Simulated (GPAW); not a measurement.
# Cost against accuracy in the optics of CaSe

How far do the settings move the optical read-outs of CaSe? The cell comes from an older database entry, whose edges can differ from later determinations, mostly by under a per cent.

Main program and level: GPAW 26.7.0; DFT, LDA, plane-wave PAW (GPAW data sets), scalar-relativistic, RPA, optical limit.

The database entry behind the starting cell differs from later determinations by our own check (0.1 to 0.3 % short, probably kX units), so it need not match the best structure at ambient conditions.

### Step 1. The starting structure

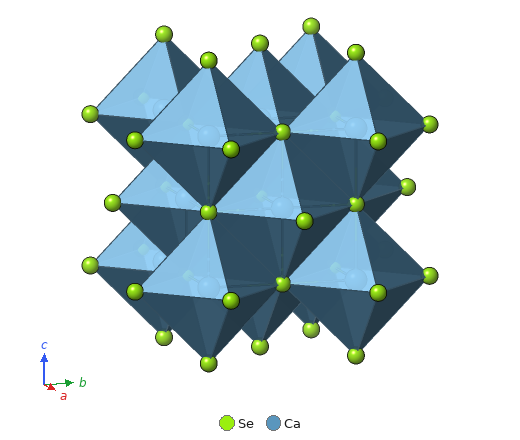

The cell as given, slightly off an axis (selenium green, calcium blue). This picture shows the conventional cell, with its axes. Some periodic images of atoms are drawn too.

### Step 2. Ground state

First the ground state: is it a metal or has it a gap?

This step: DFT, LDA, plane-wave PAW (GPAW data sets), scalar-relativistic, ground state (GPAW 26.7.0).

Input file gs.py:

```python
from ase import Atoms
from ase.dft.bandgap import bandgap
from gpaw import GPAW, PW, FermiDirac

atoms = Atoms(['Se', 'Ca'],
              cell=[[0.000000000000, 2.956000000000, 2.956000000000],
                    [2.956000000000, 0.000000000000, 2.956000000000],
                    [2.956000000000, 2.956000000000, 0.000000000000]],
              scaled_positions=[[0.500000000000, 0.500000000000, 0.500000000000],
                                [0.000000000000, 0.000000000000, 0.000000000000]],
              pbc=[True, True, True])
atoms.calc = GPAW(mode=PW(450), xc='LDA', kpts={'size': (7, 7, 7), 'gamma': True},
                  occupations=FermiDirac(0.05), maxiter=150, txt='gs.txt')
print('energy (eV)', atoms.get_potential_energy())
print('Fermi level (eV)', atoms.calc.get_fermi_level())
print('valence electrons', atoms.calc.get_number_of_electrons())
print('gap (eV)', bandgap(atoms.calc, output=None)[0])
print('direct gap (eV)', bandgap(atoms.calc, direct=True, output=None)[0])
atoms.calc.write('gs.gpw')
```

On the command line:

```bash
> OMP_NUM_THREADS=1 python gs.py
```

Numbers of over 12 decimals in the logs are rounded to 6 here.

The log of the run:

```text
__  _  _
 | _ |_)|_||  |
 |__||  | ||/\| - 26.7.0

Versions:
  Python: 3.12.14
  ASE:    3.29.0
  Numpy:  2.5.5
  Scipy:  1.18.1
  Libxc:  7.0.0

Input parameters:
  mode=PW(ecut=450.000000),
  kpts=MonkhorstPack(size=(7, 7, 7), gamma=True),
  maxiter=150,
  occupations=Occupations(name='fermi-dirac', width=0.05, fixmagmom=False),
  xc=XC(name='LDA')

Diagonalizing LCAO Hamiltonian
Converting LCAO to pw mode

[...]
|          7 |         4.239 |     2.000 |
|          8 |         7.342 |     0.000 |

Gap: 2.402 eV
Transition (v -> c):
  (s=0, k=0, n=7, [0.00, 0.00, 0.00]) -> (s=0, k=15, n=8, [0.43, 0.43, -0.14])
Direct/indirect transitions are different
Direct gap: 3.103 eV
Transition at: (s=0, k=0, n=7, [0.00, 0.00, 0.00])

--- standard output ---
energy (eV) -10.648344
Fermi level (eV) 5.517977
valence electrons 16.0
gap (eV) 2.401594
direct gap (eV) 3.103108
[key lines of the parts left out:]
Converged in 9 steps
Free energy:     -10.648344
dipole moment: (-19.577121, -19.577121, -19.577121)  # |e|*Ang
```

Run time: 6.1 s. Hardware: 1 thread of Arm Neoverse V1, shared host; peak memory 0.13 GiB.

Read-outs, printed or worked out from the files:

| Item | Value |
| --- | --- |
| energy | -10.65 eV |
| Fermi energy | 5.518 eV |
| gap on the k-mesh | 2.402 eV |
| direct gap on the mesh | 3.103 eV |
| electrons | 16 |

There is a gap, 2.40 eV on this mesh (points off the mesh can give less), so no carriers' term is needed.

### Step 3. Bands for the response

At the fixed density, many empty bands are solved on the mesh of the response, since the spectrum sums over them.

This step: DFT, LDA, plane-wave PAW (GPAW data sets), scalar-relativistic, bands at fixed density (GPAW 26.7.0).

Input file nscf.py:

```python
from ase.dft.bandgap import bandgap
from gpaw import GPAW, FermiDirac

calc = GPAW('gs.gpw').fixed_density(kpts={'size': (16, 16, 16), 'gamma': True}, nbands=41, convergence={'bands': 35},
                                    occupations=FermiDirac(0.001), txt='nscf.txt')
print('gap (eV)', bandgap(calc, output=None)[0])
print('direct gap (eV)', bandgap(calc, direct=True, output=None)[0])
print('top band over the Fermi level (eV)', min(calc.get_eigenvalues(kpt=k)[34] for k in range(len(calc.get_ibz_k_points()))) - calc.get_fermi_level())
calc.write('full.gpw', mode='all')
```

On the command line:

```bash
> OMP_NUM_THREADS=1 python nscf.py
```

The log of the run:

```text
Diagonalizing LCAO Hamiltonian
Converting LCAO to pw mode
convergence criteria:
- Maximum integral of absolute [eigenst]ate change: 4e-08 eV^2 / valence electron
maximum number of iterations: 150

SCF iterations
|iter     |      energy | eigst |  dens |
|iter:   1||             | +3.64 |       |
|iter:   2||             | +2.09 |       |
|iter:   3||             | +0.93 |       |
[...]
|iter:  11||             | -6.12 |       |
|iter:  12||             | -6.85 |       |
|iter:  13||             | -7.55c|       |
SCF steps: 13
  __  _  _
 | _ |_)|_||  |
 |__||  | ||/\| - 26.7.0

Versions:
  Python: 3.12.14
  ASE:    3.29.0
  Numpy:  2.5.5
  Scipy:  1.18.1
  Libxc:  7.0.0

Input parameters:
  mode=PW(ecut=450.000000),
  convergence={'bands': 35},
  gpts=array([21, 21, 21]),
  kpts=MonkhorstPack(size=(16, 16, 16), gamma=True),
  maxiter=150,
  nbands=41,
  occupations=Occupations(name='fermi-dirac', width=0.001, fixmagmom=False),
  parallel={},
  xc=XC(name='LDA')

--- standard output ---
gap (eV) 1.892215
direct gap (eV) 2.837449
top band over the Fermi level (eV) 26.298844
```

It took 3 min on 1 thread; peak memory 0.27 GiB.

Numbers from this step:

```
gap on the k-mesh      : 1.892 eV
direct gap on the mesh : 2.837 eV
```

### Step 4. Dielectric function, RPA

Local fields let the induced charge screen the field inside the cell, which as a rule lowers ε, most along directions where the density is uneven.

This step: DFT, LDA, plane-wave PAW (GPAW data sets), scalar-relativistic, RPA, optical limit (GPAW 26.7.0).

Input file df.py:

```python
from gpaw.response.df import DielectricFunction

df = DielectricFunction('full.gpw', frequencies={'type': 'nonlinear', 'domega0': 0.03, 'omega2': 8},
                        ecut=80,
                        eta=0.1,
                        nbands=35,
                        txt='df.txt')
for direction in ['x']:
    df.get_dielectric_function(xc='RPA', direction=direction, filename=f'df_{direction}.csv')
```

On the command line:

```bash
> OMP_NUM_THREADS=1 python df.py
```

The log of the run:

```text
Using integrator: PointIntegrator
NonLinearFrequencyDescriptor(from 0.000 to 72.254 eV, 509 points)
Nonperiodic BCs:  [False False False]
Using integrator: PointIntegrator
NonLinearFrequencyDescriptor(from 0.000 to 72.254 eV, 509 points)
Nonperiodic BCs:  [False False False]

Calculating chi0 body with:
    Ground state adapter containing:
    Number of spins: 1
    Number of kpoints: 4096
    Number of irreducible kpoints: 145
    Number of completely occupied states: 8
    Number of partially occupied states: 8

    Linear response parametrization:
    q_c: [0.0, 0.0, 0.0]
[...]
Calculating chi0 optical extensions with:
    Ground state adapter containing:
    Number of spins: 1
    Number of kpoints: 4096
    Number of irreducible kpoints: 145
    Number of completely occupied states: 8
    Number of partially occupied states: 8

    Linear response parametrization:
    Number of frequency points: 509
    Planewave cutoff: 80.0
    Number of bands: 35
    Number of planewaves: 65
    Broadening (eta): 0.1
Integrating chi0 head and wings.

Symmetries of q_c:
    Direct symmetries (Uq -> q): 48
    Indirect symmetries (TUq -> q): 0
In total 48 allowed symmetries.

145 groups of equivalent kpoints. 96.4599609375% reduction.

Integral kind: spectral function wings
```

Wall time 25 s (1 thread); peak memory 0.31 GiB.

Read-outs, printed or worked out from the files:

- electronic dielectric constant ε∞, mean over x, y and z (by symmetry where fewer were run): 5.425
- main peak of Im epsilon, first axis: 5.498 eV
- centre of weight of the strongest loss peak in the window: 15.13 eV

The Im ε, E ∥ x has structure finer than the step of the table below, so its rows give means over 1 eV, whole bins alone (the curve runs from 0 to 26.3 eV). Peaks (eV: height): 4.5: 6.81, 4.9: 6.83, 5.5: 7.20, 6.9: 6.36, 11.5: 2.28.

Values under the direct gap are tails of Lorentzian lines. Im ε, E ∥ x against photon energy; means over each step:

```
photon energy (eV)  Im ε, E ∥ x
                 1       0.0400
                 2        0.137
                 3         2.04
                 4         5.61
                 5         6.34
                 6         6.22
                 7         5.80
                 8         3.70
                 9         1.95
                10         1.56
                11         1.79
                12         1.51
                13        0.823
                14        0.613
                15        0.529
                16        0.464
                17        0.556
                18        0.480
                19        0.398
                20        0.295
                21        0.291
                22        0.284
                23        0.228
                24        0.279
                25        0.372
```

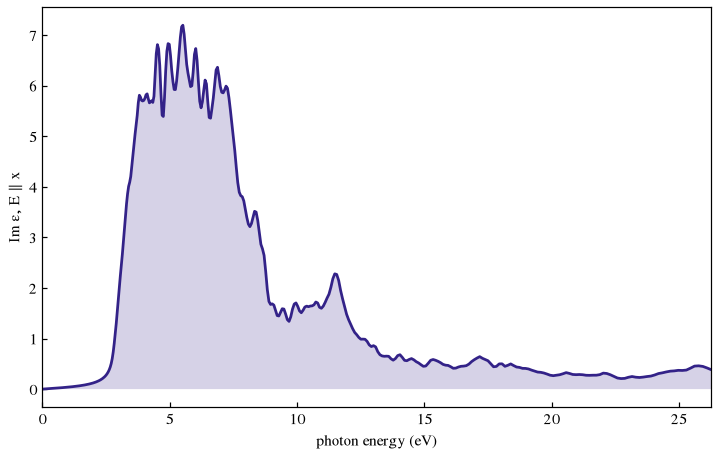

Im ε, E ∥ x, plotted against photon energy.

### Step 5. Fewer bands

Against step 4, at the same geometry, the band count changes.

How many empty bands does the window need?

Changes to df.py since step 4:

```diff
@@ -5,3 +5,3 @@
                         eta=0.1,
-                        nbands=35,
+                        nbands=17,
                         txt='df.txt')
```

On the command line:

```bash
> OMP_NUM_THREADS=1 python df.py
```

The log of the run:

```text
Using integrator: PointIntegrator
NonLinearFrequencyDescriptor(from 0.000 to 52.232 eV, 471 points)
Nonperiodic BCs:  [False False False]
Using integrator: PointIntegrator
NonLinearFrequencyDescriptor(from 0.000 to 52.232 eV, 471 points)
Nonperiodic BCs:  [False False False]

Calculating chi0 body with:
    Ground state adapter containing:
    Number of spins: 1
    Number of kpoints: 4096
    Number of irreducible kpoints: 145
    Number of completely occupied states: 8
    Number of partially occupied states: 8

    Linear response parametrization:
    q_c: [0.0, 0.0, 0.0]
[...]
Calculating chi0 optical extensions with:
    Ground state adapter containing:
    Number of spins: 1
    Number of kpoints: 4096
    Number of irreducible kpoints: 145
    Number of completely occupied states: 8
    Number of partially occupied states: 8

    Linear response parametrization:
    Number of frequency points: 471
    Planewave cutoff: 80.0
    Number of bands: 17
    Number of planewaves: 65
    Broadening (eta): 0.1
Integrating chi0 head and wings.

Symmetries of q_c:
    Direct symmetries (Uq -> q): 48
    Indirect symmetries (TUq -> q): 0
In total 48 allowed symmetries.

145 groups of equivalent kpoints. 96.4599609375% reduction.

Integral kind: spectral function wings
```

The job ended after 12 s (1 thread; peak memory 0.3 GiB).

Read-outs, printed or worked out from the files:

```
electronic dielectric constant ε∞, mean over x, y and z (by symmetry where fewer were run) : 5.375
main peak of Im epsilon, first axis                                                        : 5.502 eV
```

The runs together. Table of Im ε by photon energy; read off at these points:

| photon energy (eV) | base run | fewer bands |
| --- | --- | --- |
| 0.0 | 0 | 0 |
| 2.0 | 0.123 | 0.121 |
| 4.0 | 5.73 | 5.65 |
| 4.5 | 6.75 | 6.67 |
| 4.9 | 6.72 | 6.64 |
| 5.5 | 7.19 | 7.16 |
| 6.0 | 6.69 | 6.62 |
| 6.9 | 6.29 | 6.32 |
| 8.0 | 3.47 | 3.63 |
| 10.0 | 1.66 | 1.82 |
| 11.6 | 2.20 | 3.15 |
| 12.0 | 1.40 | 2.73 |
| 14.0 | 0.672 | - |
| 16.0 | 0.450 | - |
| 18.0 | 0.499 | - |
| 20.0 | 0.270 | - |
| 22.0 | 0.311 | - |
| 24.0 | 0.273 | - |
| 26.0 | 0.436 | - |

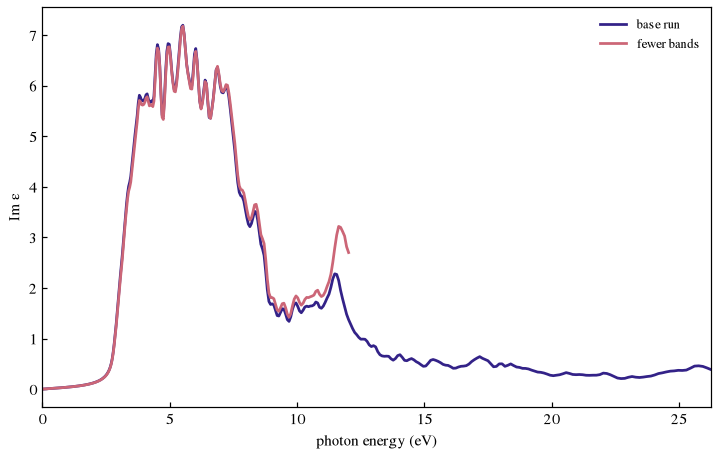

Im ε against photon energy.

ε∞ goes from 5.43 to 5.38 and the main peak stays at 5.50 eV, at about the same cost with the bands' step included (this step alone took 12 s, against 25 s).

The most distinct maxima of the Im ε (base run) lie at 4.5, 4.9, 5.5, 6.9 and 11.5 eV, the highest at 5.51 eV. 

### Step 6. Tetrahedron sum

Tetrahedron integration interpolates energies linearly between mesh points.

Changes to df.py since step 5:

```diff
@@ -5,3 +5,4 @@
                         eta=0.1,
-                        nbands=17,
+                        nbands=35,
+                        integrationmode='tetrahedron integration',
                         txt='df.txt')
```

On the command line:

```bash
> OMP_NUM_THREADS=1 python df.py
```

The log of the run:

```text
Using integrator: TetrahedronIntegrator
NonLinearFrequencyDescriptor(from 0.000 to 72.254 eV, 509 points)
Nonperiodic BCs:  [False False False]
Using integrator: TetrahedronIntegrator
NonLinearFrequencyDescriptor(from 0.000 to 72.254 eV, 509 points)
Nonperiodic BCs:  [False False False]

Calculating chi0 body with:
    Ground state adapter containing:
    Number of spins: 1
    Number of kpoints: 4096
    Number of irreducible kpoints: 145
    Number of completely occupied states: 8
    Number of partially occupied states: 8

    Linear response parametrization:
[...]
Calculating chi0 optical extensions with:
    Ground state adapter containing:
    Number of spins: 1
    Number of kpoints: 4096
    Number of irreducible kpoints: 145
    Number of completely occupied states: 8
    Number of partially occupied states: 8

    Linear response parametrization:
    Number of frequency points: 509
    Planewave cutoff: 80.0
    Number of bands: 35
    Number of planewaves: 65
    Broadening (eta): 0.1
Integrating chi0 head and wings.

Symmetries of q_c:
    Direct symmetries (Uq -> q): 48
    Indirect symmetries (TUq -> q): 0
In total 48 allowed symmetries.

145 groups of equivalent kpoints. 96.4599609375% reduction.
```

Wall time 27 s (1 thread); peak memory 0.32 GiB.

This step gave:

- electronic dielectric constant ε∞, mean over x, y and z (by symmetry where fewer were run): 5.405
- main peak of Im epsilon, first axis: 5.507 eV
- centre of weight of the strongest loss peak in the window: 15.23 eV

The tetrahedron sum gives smoother curves; where it departs from the point sum, at least one of the two isn't converged on this mesh.

The Im ε has structure finer than the step of the table below, so its rows give means over 1 eV, whole bins alone (the curve runs from 0 to 26.3 eV). Peaks (eV: height): base run 4.5: 6.81, 4.9: 6.83, 5.5: 7.20, 6.9: 6.36, 11.5: 2.28; tetrahedron sum 5.5: 7.19, 11.6: 2.36.

The runs together. Im ε against photon energy; means over each step:

```
photon energy (eV)  base run  tetrahedron sum
                 1    0.0400           0.0387
                 2     0.137            0.128
                 3      2.04             1.82
                 4      5.61             5.63
                 5      6.34             6.47
                 6      6.22             6.27
                 7      5.80             5.86
                 8      3.70             3.71
                 9      1.95             1.93
                10      1.56             1.60
                11      1.79             1.79
                12      1.51             1.52
                13     0.823            0.820
                14     0.613            0.615
                15     0.529            0.531
                16     0.464            0.464
                17     0.556            0.554
                18     0.480            0.483
                19     0.398            0.411
                20     0.295            0.289
                21     0.291            0.293
                22     0.284            0.275
                23     0.228            0.230
                24     0.279            0.282
                25     0.372            0.367
```

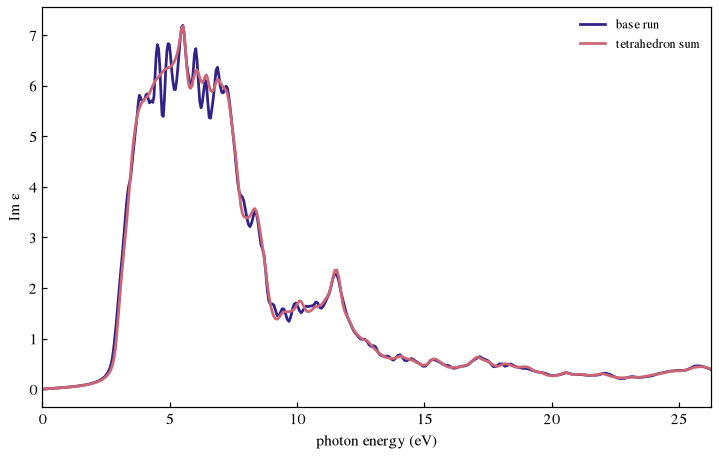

Im ε against photon energy.

ε∞ goes from 5.43 to 5.41, the main peak hardly moves (5.498 to 5.507 eV) and the centre of weight of the strongest loss peak goes from 15.1 to 15.2 eV, at about the same cost with the bands' step included (this step alone took 27 s, against 25 s).

### Step 7. A changed input

In this try the input is made faulty on purpose, to show what that does.

This step: DFT, LDA, plane-wave PAW (GPAW data sets), scalar-relativistic, linear-response TDDFT with the alda2 kernel, optical limit (GPAW 26.7.0).

Input file df.py:

```python
from gpaw.response.df import DielectricFunction

df = DielectricFunction('full.gpw', frequencies={'type': 'nonlinear', 'domega0': 0.03, 'omega2': 8},
                        ecut=80,
                        eta=0.1,
                        nbands=35,
                        txt='df.txt')
for direction in ['x']:
    df.get_dielectric_function(xc='ALDA2', direction=direction, filename=f'df_{direction}.csv')
```

On the command line:

```bash
> OMP_NUM_THREADS=1 python df.py
```

The log of the run:

```text
Using integrator: PointIntegrator
NonLinearFrequencyDescriptor(from 0.000 to 72.254 eV, 509 points)
Nonperiodic BCs:  [False False False]
Using integrator: PointIntegrator
NonLinearFrequencyDescriptor(from 0.000 to 72.254 eV, 509 points)
Nonperiodic BCs:  [False False False]

Calculating chi0 body with:
    Ground state adapter containing:
    Number of spins: 1
    Number of kpoints: 4096
    Number of irreducible kpoints: 145
    Number of completely occupied states: 8
    Number of partially occupied states: 8

    Linear response parametrization:
    q_c: [0.0, 0.0, 0.0]
    Number of frequency points: 509
    Planewave cutoff: 80.0
    Number of bands: 35
    Number of planewaves: 65
    Broadening (eta): 0.1

Integrating chi0 body.

Symmetries of q_c:
    Direct symmetries (Uq -> q): 48
    Indirect symmetries (TUq -> q): 0
In total 48 allowed symmetries.

145 groups of equivalent kpoints. 96.4599609375% reduction.

Integral kind: spectral function

Calculating chi0 optical extensions with:
    Ground state adapter containing:
    Number of spins: 1
    Number of kpoints: 4096
    Number of irreducible kpoints: 145
    Number of completely occupied states: 8
    Number of partially occupied states: 8

    Linear response parametrization:
    Number of frequency points: 509
    Planewave cutoff: 80.0
    Number of bands: 35
    Number of planewaves: 65
    Broadening (eta): 0.1
Integrating chi0 head and wings.

Symmetries of q_c:
    Direct symmetries (Uq -> q): 48
    Indirect symmetries (TUq -> q): 0
In total 48 allowed symmetries.

145 groups of equivalent kpoints. 96.4599609375% reduction.

Integral kind: spectral function wings

--- standard output ---
[traceback left out]
AssertionError
```

The job ended after 24 s (1 thread; peak memory 0.3 GiB).

The run ended with an error.

The fault put into the input: a kernel that the program lacks.

The cure is a kernel that the program knows, such as RPA or ALDA.

(Part 1 of 2 ends here.)

[Machine, clock and banner lines and Python warnings are left out of the logs.]

[Logs are printed without paths, hosts, clocks, repeated set-up lines and the standing remarks that a program may print on its own settings, such as how far it seeks lower states.]

[Hosts, paths, dates, database ids (printed as entryN), source tags and the programs' standing remarks are cut or masked in the printed files.]
